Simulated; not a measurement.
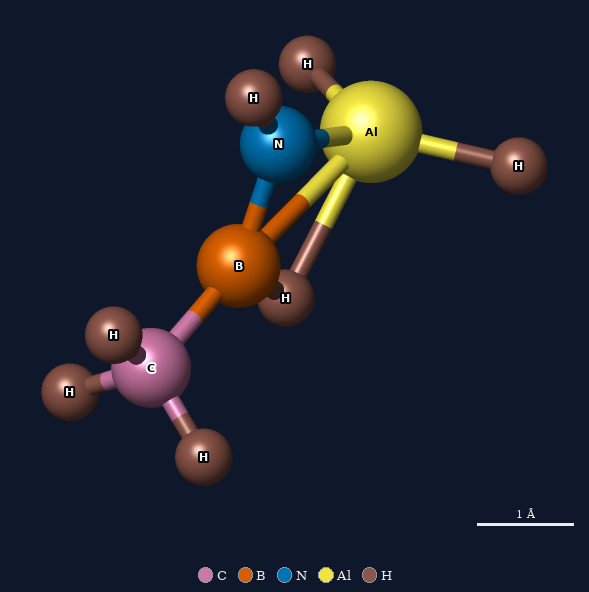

**Figure 1.** The structure as given in the input (ball-and-stick view, seen at a tilt). Sticks mark near contacts.

## Single-point calculation, with input and output: CH7AlBN

System: CH7AlBN, multiplicity 7.
Method: UKS wB97X-V/x2c-TZVPPall.

Some settings of this run were made unusual or wrong on purpose. The geometry comes from this level: PBE0-D4/def2-TZVP.

## Input file
```yaml
crystal:
  periodic: [false, false, false]
  atoms:
    - {symbol: C, position_ang: [-0.652312, 1.698608, 0.176539]}
    - {symbol: B, position_ang: [-0.098463, 0.248043, 0.027684]}
    - {symbol: N, position_ang: [1.158142, -0.308046, 0.037796]}
    - {symbol: Al, position_ang: [0.463243, -1.978600, -0.220007]}
    - {symbol: H, position_ang: [-1.345902, 1.763601, 1.020820]}
    - {symbol: H, position_ang: [-1.225601, 1.986323, -0.710466]}
    - {symbol: H, position_ang: [0.140228, 2.435118, 0.326169]}
    - {symbol: H, position_ang: [-0.971730, -0.660477, -0.144580]}
    - {symbol: H, position_ang: [2.011413, 0.208320, 0.158764]}
    - {symbol: H, position_ang: [0.381144, -2.550249, -1.695464]}
    - {symbol: H, position_ang: [0.205238, -2.899540, 1.043243]}
basis:
  gaussian: {orbitals: x2c-TZVPPall}
magnetization: {spin_polarized: true, initial_magnetization: 6}
hamiltonian: {xc: {name: wB97X-V}}
output: {forces: true}
```

Launch command:
```bash
dft run in.yaml --threads 2 --pin off --events-out ev --progress --plain --max-ram 4352MiB
```

## The program's output
```
Functional definition: wB97X-V
  name "wB97X-V"
  cite "Mardirossian & Head-Gordon, Phys. Chem. Chem. Phys. 16, 9904 (2014) doi:10.1039/C3CP54374A"
  cite "Becke, J. Chem. Phys. 107, 8554 (1997) doi:10.1063/1.475007"
  cite "Vydrov & Van Voorhis, J. Chem. Phys. 133, 244103 (2010) doi:10.1063/1.3521275"
  parameter omega = 0.3/bohr
  parameter cx = 0.167
  parameter cx1 = 0.603
  parameter cx2 = 1.194
  parameter css0 = 0.556
  parameter css1 = -0.257
  parameter cos0 = 1.219
  parameter cos1 = -1.850
  parameter b = 6.0
  parameter c = 0.01
  exchange = spin_sum(e_x_unif_sr(omega)*poly(b97_u_x, 1 - cx, cx1, cx2)) + cx*exact_x_sr(omega) + exact_x_lr(omega)
  correlation = spin_sum(e_c_pw_same_spin*poly(b97_u_same, css0, css1))
      + integral(e_c_pw_opposite_spin*poly(b97_u_opposite, cos0, cos1)) + vv10(b, c)
1201 factors; their error is unknown
325 factors; integrals over basis functions are off by at most 1.2e-5 eV
mean field evaluation 1: about -9899.8581 eV, gradient 3.8e1 eV
mean field evaluation 2: about -9892.9123 eV, gradient 5.2e1 eV
mean field evaluation 4: about -9907.6635 eV, gradient 3.8e0 eV
mean field evaluation 8: about -9908.1703 eV, gradient 8.4e-1 eV
mean field evaluation 16: about -9908.4140 eV, gradient 2.6e-1 eV
mean field evaluation 32: about -9908.4148 eV, gradient 2.1e-3 eV
mean field -9908.67890573 eV, -364.1372334419 hartree, gradient 1.0e-5 eV, S^2 12.008747; 6 other end points of the search recorded, 0 dependent functions left out
the calculation of the forces begins
reference -9908.67890731 eV, -364.1372334999 hartree; 22, 16 occupied and 211, 217 virtual orbitals, 1201 factors
Total energy: -9908.67890731 eV, -364.1372334999 hartree
Relativity: scalar
Atom 0 at    -0.652312     1.698608     0.176539 Å, force     0.012224    -0.051380    -0.010031 eV/Å
Atom 1 at    -0.098463     0.248043     0.027684 Å, force    -8.113764     3.295104    -0.097735 eV/Å
Atom 2 at     1.158142    -0.308046     0.037796 Å, force     7.991334    -1.760595     0.291069 eV/Å
Atom 3 at     0.463243    -1.978600    -0.220007 Å, force     0.048746     0.239804     0.034074 eV/Å
Atom 4 at    -1.345902     1.763601     1.020820 Å, force    -0.026927     0.216040     0.095924 eV/Å
Atom 5 at    -1.225601     1.986323    -0.710466 Å, force    -0.019223     0.238050    -0.041607 eV/Å
Atom 6 at     0.140228     2.435118     0.326169 Å, force     0.066432     0.197439     0.030844 eV/Å
Atom 7 at    -0.971730    -0.660477    -0.144580 Å, force     0.209421    -0.525400    -0.055267 eV/Å
Atom 8 at     2.011413     0.208320     0.158764 Å, force     0.488719     0.049408     0.036507 eV/Å
Atom 9 at     0.381144    -2.550249    -1.695464 Å, force    -0.011577    -0.318937    -5.081237 eV/Å
Atom 10 at     0.205238    -2.899540     1.043243 Å, force    -0.645385    -1.579533     4.797459 eV/Å
Dipole moment:     0.425062     0.208838     0.053620 e Å
```

## What the run reported

- outcome: converged
- total energy: −9908.6789 eV
- ⟨S²⟩: 12.009
- SCF solution under orbital rotations: stable
- largest force (length of the vector): 8.758 eV/Å
- dipole moment: 2.29 D
- hardware: 2 threads of Arm Neoverse V2, 23 GiB of memory available, shared host
- wall time: 77 s (CPU time 2.5 min)
- peak memory: 1.1 GiB

## What went wrong

This input holds a deliberate fault: spin. The run converged all the same; its numbers are those of the faulty input and shouldn't be used.
